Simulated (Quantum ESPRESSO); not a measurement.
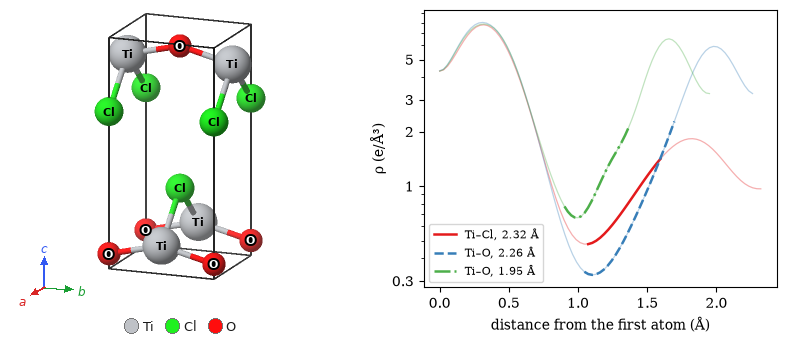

*TiClO. Valence charge density (pseudo) along straight lines between neighbouring atoms. Thin, pale parts lie inside the atomic spheres. The structure is drawn too.*

Space group Pmmn; not relaxed (largest force 1.8 eV/Å).

Level of theory: Quantum ESPRESSO 7.5, Kohn-Sham DFT of a periodic cell, PBE, SG15 PBE 1.2.

Core electrons are replaced by pseudopotentials, and the valence fields are smoothed inside the atomic spheres.

Input file:

```
&CONTROL
  calculation = 'scf'
  prefix = 'pwscf'
  outdir = './tmp'
  pseudo_dir = './pseudo'
  tprnfor = .true.
  tstress = .true.
  disk_io = 'low'
/
&SYSTEM
  ibrav = 0
  nat = 6
  ntyp = 3
  ecutwfc = 70
  nbnd = 34
  occupations = 'smearing'
  smearing = 'fd'
  degauss = 0.00367493
/
&ELECTRONS
  conv_thr = 1.2d-09
  electron_maxstep = 120
  mixing_beta = 0.5
/
ATOMIC_SPECIES
Ti    47.8670 Ti_ONCV_PBE-1.2.upf
Cl    35.4500 Cl_ONCV_PBE-1.2.upf
O     15.9990 O_ONCV_PBE-1.2.upf
CELL_PARAMETERS angstrom
   3.3800000000    0.0000000000    0.0000000000
   0.0000000000    3.7900000000    0.0000000000
   0.0000000000    0.0000000000    8.0300000000
ATOMIC_POSITIONS angstrom
Ti     1.6900000000    0.0000000000    7.0503400000
Ti     0.0000000000    1.8950000000    0.9796600000
Cl     0.0000000000    0.0000000000    5.4604000000
Cl     1.6900000000    1.8950000000    2.5696000000
O      0.0000000000    0.0000000000    0.5219500000
O      1.6900000000    1.8950000000    7.5080500000
K_POINTS automatic
8 7 4 0 0 0
```

Launched as:

```sh
OMP_NUM_THREADS=1 mpirun -n 2 pw.x -nk 2 -in pw.in > pw.out
OMP_NUM_THREADS=1 mpirun -n 1 pp.x -in pp_density.in > pp_density.out
OMP_NUM_THREADS=1 mpirun -n 1 pp.x -in pp_potential.in > pp_potential.out
OMP_NUM_THREADS=1 mpirun -n 1 pp.x -in pp_elf.in > pp_elf.out
OMP_NUM_THREADS=1 mpirun -n 2 pw.x -nk 2 -in bands.in > bands.out
```

Below, planes, directions and counts refer to the conventional cell (a = 3.38 Å, b = 3.79 Å, c = 8.03 Å, α = 90.00°, β = 90.00°, γ = 90.00°).

> Compare the contacts.

Ti–Cl (2.32 Å): the density is about 0.52 e/Å³ at the midpoint.
Ti–O (2.26 Å): ρ is about 0.33 e/Å³ halfway.
Ti–O (1.95 Å): the density is about 0.67 e/Å³ at the midpoint.

The PBE band structure behind this (6 atoms in its input) took 5.8 min (wall time) on 2 MPI ranks of Arm Neoverse V1. The host was shared with other jobs, which can slow a run.
